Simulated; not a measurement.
# The vacancy V_C in SiC (F-43m) at charge +1, part 2 of 2

One charge state (+1) of a vacancy in SiC (F-43m), run in a cell of 64 host atoms with 1 C taken out.

Plane-wave PAW DFT, r2SCAN; relaxation and single points of a defect supercell at fixed charge in a uniform background.

So far: The structure; Geometry, r2SCAN.

### 2. Geometry, r2SCAN (continued)

Level of this step: plane-wave PAW DFT, r2SCAN; relaxation of all atoms of a defect supercell at fixed charge in a uniform background; PAW set soft_1.

Step by step:

| step | energy less that of the first step (eV) | largest force component (eV/Å) |
| --- | --- | --- |
| 1 | 0.0000 | 2.1263 |
| 2 | -1.7096 | 1.0337 |
| 3 | -2.2037 | 0.1631 |
| 4 | -2.1805 | 0.2997 |
| 5 | -2.2134 | 0.0435 |
| 6 | -2.2139 | 0.0222 |
| 7 | -2.1771 | 0.2721 |
| 8 | -2.2141 | 0.0030 |

Relaxation steps 4, 7 were tried and not accepted.

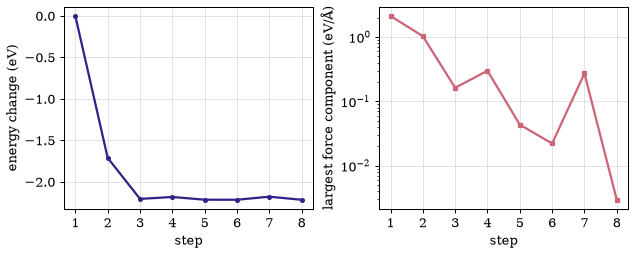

Energy and largest force along the relaxation.

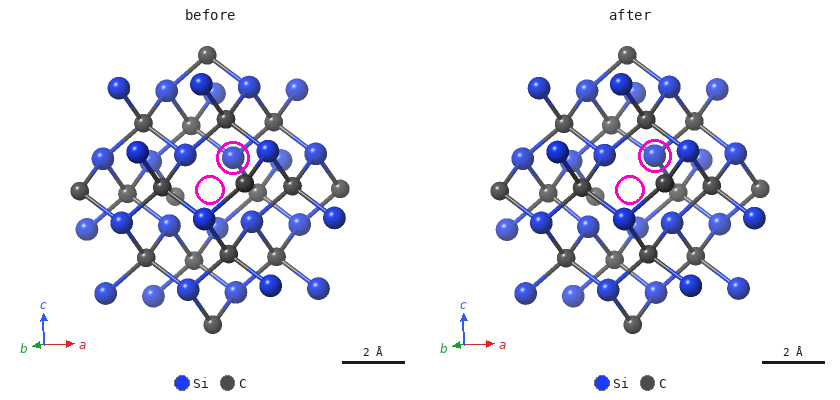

Before and after: the atoms that start within 5 Å of the centre. Si56, which moves most, is ringed if it is among them. A ring with no atom in it marks the empty centre.

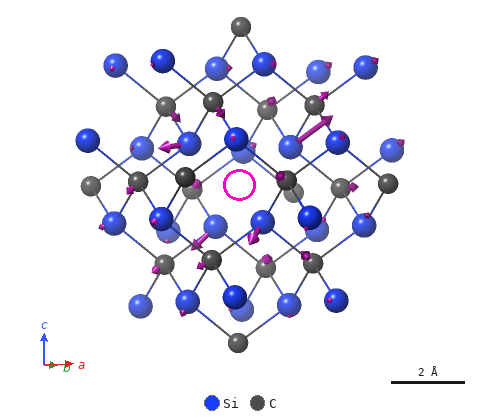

Displacements in the relaxation from the typed sites near the centre, exaggerated, the mean shift taken out; the longest in the cell stands for 0.11 Å. A ring marks the centre wherever it is empty.

The atoms that moved most (Å, from the sites as typed, ahead of the random displacement, the mean shift of all atoms taken out):

| atom | dx | dy | dz | length |
| --- | --- | --- | --- | --- |
| Si56 | 0.066 | 0.065 | -0.065 | 0.113 |
| Si11 | -0.042 | -0.009 | 0.041 | 0.059 |
| Si18 | -0.041 | -0.041 | 0.010 | 0.059 |
| Si33 | -0.009 | -0.041 | 0.041 | 0.059 |
| C22 | 0.011 | 0.020 | 0.023 | 0.032 |
| C36 | -0.023 | 0.011 | -0.019 | 0.032 |
| C20 | 0.019 | 0.011 | 0.023 | 0.032 |
| C14 | 0.011 | -0.023 | -0.019 | 0.032 |

The largest force component ends at 0.0030 eV/Å, within the tolerance of 0.02 eV/Å. The energy fell by 2.21 eV, counted from the randomly displaced start.

The atoms nearest to the centre after the run:

| atom | distance (Å) |
| --- | --- |
| Si18 | 1.928 |
| Si33 | 1.930 |
| Si11 | 1.935 |
| Si56 | 1.996 |
| C22 | 3.046 |
| C37 | 3.047 |
| C20 | 3.049 |
| C36 | 3.052 |
| C13 | 3.054 |
| C14 | 3.055 |
| C6 | 3.099 |
| C7 | 3.099 |
| C5 | 3.103 |
| C52 | 3.103 |
| C30 | 3.106 |
| C45 | 3.107 |

### 3. Levels and charges at this geometry

The relaxed structure is kept and the sampling changed to a 2×2×2 shifted mesh. This run also reports how far each state near the gap is spread, and the spin density at the nuclei.

The sampling is now a 2×2×2 shifted mesh.

File qp1_M1.point/input.yaml:

```yaml
crystal:
  checkpoint: "../qp1_M1.relax.run"
  host: checkpoint
total_charge: 1
basis:
  ecutwfc: 500
  xc_grid: 2
hamiltonian:
  xc: r2scan
  pseudopotentials: { kind: paw, paw: { folder: soft_1 } }
kpoints:
  mp_grid: { grid: [2, 2, 2], shift: [0.5, 0.5, 0.5] }
magnetization:
  spin_polarized: true
  initial_magnetization: 1
  spin_locking: { lock_magnetization: hard }
scf:
  occupations: { method: fermi_dirac, width: 0.01 }
  max_iter: 80
output:
  forces: true
  eigenvalues: true
  charged_corrections:
    epsilon: 7.06
    static_epsilon: 10.43
    defect_position: [0.375, 0.375, 0.375]
  eigenstates: { localisation: true }
  populations: true
  efg: {}
checkpoint:
  read: "../qp1_M1.relax.run"
  write: "../qp1_M1.point.run"
  compress: false
  write_wavefunctions: false
  write_every: 100000
```

Started as:

```sh
dft run input.yaml --threads 8 --pin off --max-ram 15073MiB --backend cpu --events-out ev --progress --plain --runs-dir out
```

Numbers of over 12 decimals in the logs are rounded to 6 here.

Output:

```text
[...]
Warning: at least one further symmetry operation maps every atom of the structure, as the run holds it, onto an atom to within 3.30e-5 (fractional), and is not used: no operation is sought that the atoms, as the run holds them, miss by more than 2.00e-5, [...]
[...]
crystal.checkpoint: the structure is that of <dir>, a `relax` run, at its step 8: its result, under r2scan at a charge of 1 e; 63 atoms read, 0 with a starting moment; crystal.structure_sha256 for this input is
[...]
Crystal: 63 atoms, lattice volume = 661.501 Å³
Basis set: ecut = 500 eV, 16831 PW (Γ), exchange–correlation on 128×128×128 points (8 copies of the dense FFT grid, shifted against one another)
Bands: 189, of which v1, the nominal top of the filled ones, is band 126 counted from 1 (125 counted from 0)
Symmetry: 1 space group operations
[...]
k-points: 4 of 8 (time reversal used)
[...]
Stability of the state it starts from, as read at its close in the collinear treatment: not read, because the mixer in use, unlike msr1, does not test its closes by its own steps (another_mixer); its run was given moments
Starting moments: Σ|m| = 1 μB on 63 of 63 sites; this step starts from the density that it was given
[...]
SCF iter  12: F=-28276.830093 eV  HF=-28276.830093 eV  |F-HF|=1.73e-9  |Δ(HF+E_count)|=   1.91e-8  Δρ=6.70e-7 (↑6.70e-7 ↓5.99e-7)  dr2=8.39e-9  dr2_τ=3.24e-11  dr2_m=2.32e-10  M=1.000 μB ∫|m|=1.106 μB  ethr=1.60e-11  ⟨swp⟩=4.0  Hψ=4254  notcnv=0
SCF 1 converged in 12 iterations: F = -28276.830093 eV  dr2 = 8.39e-9
[...]
this state was not tested for a lower state beside it, because the mixer in use, unlike msr1, does not test its closes by its own steps (another_mixer; see scf.mixing.algorithm and scf.lower_state_search)
SCF converged after 12 iterations
Magnetization: 1.0000 μB (126.0000 up, 125.0000 down)
Absolute magnetization: 1.1089 μB (∫|ρ↑−ρ↓|, with the PAW one-centre terms)
[...]
Per-site moments (μB) at R_I (Å): [(0.000186388, 0.777163), (0.000657359, 0.775791), (0.000654639, 0.775812), [... 60 left out ...]
Free energy (F): -28276.830093 eV
[...]
Internal energy: -28276.830093 eV  (E = F + TS)
E sigma→0 (E₀):  -28276.830093 eV
Entropy (-TS):   -0.000000 eV (-0.000 meV/atom)
Fermi energy:    11.141785 (↑ 11.141786, ↓ 10.155203) eV
[...]
--- Forces (eV/Å), atoms counted from 1 ---
  atom   1  Si    -0.02810470    -0.02862353     0.02901659
  atom   2  Si    -0.07215740    -0.02980885     0.03062854
  [... 8 atoms left out ...]
  atom  11  Si     0.07859013     0.21509618    -0.07941938
  [... 1 atom left out ...]
  atom  13  C     -0.05514355     0.11146560     0.05861359
  atom  14  C     -0.05793010     0.11276619     0.05328627
  [... 3 atoms left out ...]
  atom  18  Si     0.07815483     0.07955981    -0.21548638
  [... 1 atom left out ...]
  atom  20  C     -0.05471583    -0.05864585    -0.11225456
  [... 1 atom left out ...]
  atom  22  C     -0.05745344    -0.05616412    -0.11366092
  [... 10 atoms left out ...]
  atom  33  Si     0.21513725     0.07722014    -0.07922030
  [... 2 atoms left out ...]
  atom  36  C      0.11341254    -0.05755275     0.05481910
  atom  37  C      0.11197434    -0.05458511     0.05902703
  [... 18 atoms left out ...]
  atom  56  Si     0.00841049     0.01017933    -0.00792510
  [... 7 atoms left out ...]
  max |Σ_I F_I| component: 3.67e-3 eV/Å
--- PAW observables at the nuclei: V_zz in 10²¹ V/m², potentials from the cell's mean, atoms counted from 1 ---
  [... 20 lines on atoms farther from the defect left out ...]
  atom  11  Si V_zz =    +6.435262   η = 0.1051   by run symmetry: allowed
            electrostatic potential = -1360.878681 V   contact ρ = 12853.141883 e/Å³   contact ρ_s (e/Å³): all electrons +0.854127, valence +0.829378
  [... 2 lines on atoms farther from the defect left out ...]
  atom  13  C  V_zz =    +0.870825   η = 0.4076   by run symmetry: allowed
[...]
atom  14  C  V_zz =    +0.871448   η = 0.4077   by run symmetry: allowed
[...]
atom  18  Si V_zz =    +6.432346   η = 0.1055   by run symmetry: allowed
[...]
atom  20  C  V_zz =    +0.871644   η = 0.4073   by run symmetry: allowed
[...]
atom  22  C  V_zz =    +0.871534   η = 0.4069   by run symmetry: allowed
[...]
atom  33  Si V_zz =    +6.433311   η = 0.1046   by run symmetry: allowed
[...]
atom  36  C  V_zz =    +0.871102   η = 0.4065   by run symmetry: allowed
[...]
atom  37  C  V_zz =    +0.871383   η = 0.4076   by run symmetry: allowed
[...]
atom  56  Si V_zz =    +3.648799   η = 0.0010   by run symmetry: allowed
[...]
--- Charged-cell corrections in eV (Makov–Payne, q = +1.000 e, ε = 7.060 of the electrons, 10.430 with the ions) ---
[...]
E_corr1          = +0.332082  (monopole, q²α_M/2εL)
  F Makov-Payne    = n/a  (the rows are of the electrons' constant alone; dft place-levels tells what screens the charge)
[...]
--- Band table (eV; the first three rows and the last of 8) ---
[...]
[... further k-points left out ...]
--- Löwdin populations: 63 sites ---
  site symbol       q [e]    m [muB]
     0     Si      2.9351     0.0015
     1     Si      2.9273     0.0013
  [... 8 atoms left out ...]
    10     Si      3.1579     0.1061
  [... 1 atom left out ...]
    12      C      4.9347     0.0016
    13      C      4.9347     0.0016
  [... 3 atoms left out ...]
    17     Si      3.1580     0.1060
  [... 1 atom left out ...]
    19      C      4.9348     0.0016
  [... 1 atom left out ...]
    21      C      4.9347     0.0016
  [... 10 atoms left out ...]
    32     Si      3.1580     0.1060
  [... 2 atoms left out ...]
    35      C      4.9348     0.0016
    36      C      4.9347     0.0016
  [... 18 atoms left out ...]
    55     Si      3.2334     0.3793
  [... 7 atoms left out ...]
  spilling = 0.010153 (of n_electrons = 251.000000)
```

Elapsed: 2.5 min, on 8 threads of Arm Neoverse N1, shared host; peak memory 5.7 GiB; 19 min of CPU time.

Under r2SCAN at a 2×2×2 shifted mesh the largest force component on this structure is 0.22 eV/Å, so it isn't at rest in these settings.

From eigenstates.tsv, first k-point; energies on the run's zero. The participation number counts the atoms that a state is spread over, of 63; bands count from 0.

| spin | band | energy (eV) | occupation | participation | largest share on | share |
| --- | --- | --- | --- | --- | --- | --- |
| down | 119 | 8.485 | 1.00 | 31.7 | C63 | 0.10 |
| down | 120 | 8.485 | 1.00 | 31.7 | C63 | 0.10 |
| down | 121 | 8.547 | 1.00 | 28.4 | Si11 | 0.08 |
| down | 122 | 8.630 | 1.00 | 43.3 | C31 | 0.03 |
| down | 123 | 8.905 | 1.00 | 43.2 | C15 | 0.04 |
| down | 124 | 8.905 | 1.00 | 43.2 | C39 | 0.04 |
| down | 125 | 11.480 | 0.00 | 12.6 | Si56 | 0.25 |
| down | 126 | 11.823 | 0.00 | 27.4 | Si11 | 0.11 |
| down | 127 | 11.823 | 0.00 | 27.4 | Si18 | 0.11 |
| down | 128 | 12.128 | 0.00 | 28.9 | Si18 | 0.11 |
| down | 129 | 12.128 | 0.00 | 29.0 | Si33 | 0.12 |
| up | 120 | 8.473 | 1.00 | 31.2 | C63 | 0.10 |
| up | 121 | 8.474 | 1.00 | 31.2 | C63 | 0.10 |
| up | 122 | 8.626 | 1.00 | 43.3 | C31 | 0.03 |
| up | 123 | 8.893 | 1.00 | 43.1 | C15 | 0.04 |
| up | 124 | 8.893 | 1.00 | 43.1 | C39 | 0.04 |
| up | 125 | 10.716 | 1.00 | 8.2 | Si56 | 0.31 |
| up | 126 | 11.584 | 0.00 | 12.4 | Si33 | 0.21 |
| up | 127 | 11.585 | 0.00 | 12.5 | Si18 | 0.22 |
| up | 128 | 12.019 | 0.00 | 51.9 | Si33 | 0.06 |
| up | 129 | 12.019 | 0.00 | 51.9 | Si18 | 0.05 |
| up | 130 | 12.126 | 0.00 | 57.8 | Si56 | 0.04 |

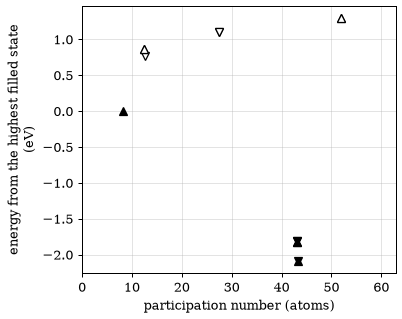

States next to the filling edge at the first k-point: energy against spread. Filled marks are occupied, open marks empty; triangles up and down are the spins.

Under r2SCAN at the first k-point of a 2×2×2 shifted mesh, the highest filled state is spin up, spread over 8 of 63 atoms, and the lowest empty one, 0.76 eV above it, is spin down, spread over 13 of 63 atoms.

Löwdin populations of the atoms near the centre, and their excess over far atoms of the same element, which can also hold differences between inequivalent host sites (the log counts sites from 0):

| atom | distance from the centre (Å) | electrons | excess |
| --- | --- | --- | --- |
| Si18 | 1.93 | 3.158 | 0.221 |
| Si33 | 1.93 | 3.158 | 0.221 |
| Si11 | 1.93 | 3.158 | 0.221 |
| Si56 | 2.00 | 3.233 | 0.296 |
| C22 | 3.05 | 4.935 | -0.027 |
| C37 | 3.05 | 4.935 | -0.027 |
| C20 | 3.05 | 4.935 | -0.027 |
| C36 | 3.05 | 4.935 | -0.027 |

The largest moments in the atoms' spheres: Si56 0.08, Si11 0.02, Si18 0.02, Si33 0.02, C45 0.01, C52 0.01 μB.

Isotropic hyperfine couplings from the contact spin densities (Fermi contact term with core polarisation, no dipolar part), the largest:

| atom | isotope | distance from the centre (Å) | contact spin density (e/Å³) | A (MHz) |
| --- | --- | --- | --- | --- |
| Si56 | 29Si | 2.00 | 2.62 | -344.6 |
| Si11 | 29Si | 1.93 | 0.854 | -112.5 |
| Si18 | 29Si | 1.93 | 0.854 | -112.5 |
| Si33 | 29Si | 1.93 | 0.854 | -112.5 |
| C47 | 13C | 6.16 | 0.186 | 31.0 |
| C55 | 13C | 6.16 | 0.186 | 31.0 |
| C31 | 13C | 6.16 | 0.186 | 31.0 |
| Si59 | 29Si | 4.76 | 0.221 | -29.1 |
| Si57 | 29Si | 4.76 | 0.221 | -29.1 |
| Si58 | 29Si | 4.76 | 0.221 | -29.0 |

From the caveats of place-levels on the r2SCAN run of this state at a 2×2×2 shifted mesh, each cut to its opening words:

- charge +1 (1 μB): it parts from the run at its places by a charge that spreads by about 1.9 Å along one vector (1.5 Å or more is wide), by the spins about the atoms, where the [...]
- charge +1 (1 μB): the host's ions (past the first shell or, of a walk that freed a part, those that it held) aren't shown at rest: they stand up to 0.033 Å off their sites, 0.43 [...]
- charge +1 (1 μB): flagged: stability check not made

### 4. Summary of results

- charge: +1
- total moment: 1.00 μB, locked in the input
- energy gained in the first finished relaxation of this state as set up: 2.21 eV, from the randomly displaced start
- largest displacement from the ideal sites: 0.11 Å
- atoms nearest to the centre: Si 1.93, Si 1.93, Si 1.93, Si 2.00, C 3.05, C 3.05, C 3.05, C 3.05, C 3.05, C 3.05, C 3.10, C 3.10, C 3.10, C 3.10 Å
- correction by place-levels, image charge and alignment (r2SCAN): 0.04 eV
- highest filled state at the first k-point: spin up, spread over 8 of 63 atoms
- lowest empty state at the first k-point: 0.76 eV above it, spin down, spread over 13 of 63 atoms

In words: At charge +1 the cell relaxes by 2.21 eV from its start (a figure that depends in part on that start) in its first finished relaxation; after the last one (r2SCAN) atoms stand up to 0.11 Å from the ideal sites; at the first k-point the highest filled state is spread over 8 of 63 atoms and the lowest empty one lies 0.76 eV above it. place-levels (r2SCAN) holds charge +1 at 1 μB (lowest) and 3 μB (2.08 eV over the lowest), and puts (+2/+1) at 1.38 eV and (+1/0) at 1.51 eV above the valence top, with a gap of 1.69 eV. The energy fell by 2.214 eV from the randomly displaced start; against the sites as typed, Si56 ends farthest off, by 0.11 Å, once the mean shift is taken out. Against a neutral run at the same places, place-levels reads the difference in charge as wide (1.93 Å where it is widest against the cell, wide from 1.51 Å); the carrier so read can be that of either run. Limits: the images are only 8.7 Å apart; r2SCAN makes the gap too small and tends to spread out bound carriers; force components of up to 0.22 eV/Å remain in a run at the final settings.

[Logs are printed without paths, hosts, clocks, repeated set-up lines and the standing remarks that a program may print on its own settings, such as how far it seeks lower states.]

[Hosts, paths, dates, database ids (printed as entryN), source tags and the programs' standing remarks are cut or masked in the printed files.]

[A defect's name tells the site on which it was built; relaxed atoms can leave that site.]

[For some hosts the program warned that the k-mesh of the response run may be too coarse for force constants and the static dielectric constant; such warnings are not shown here.]
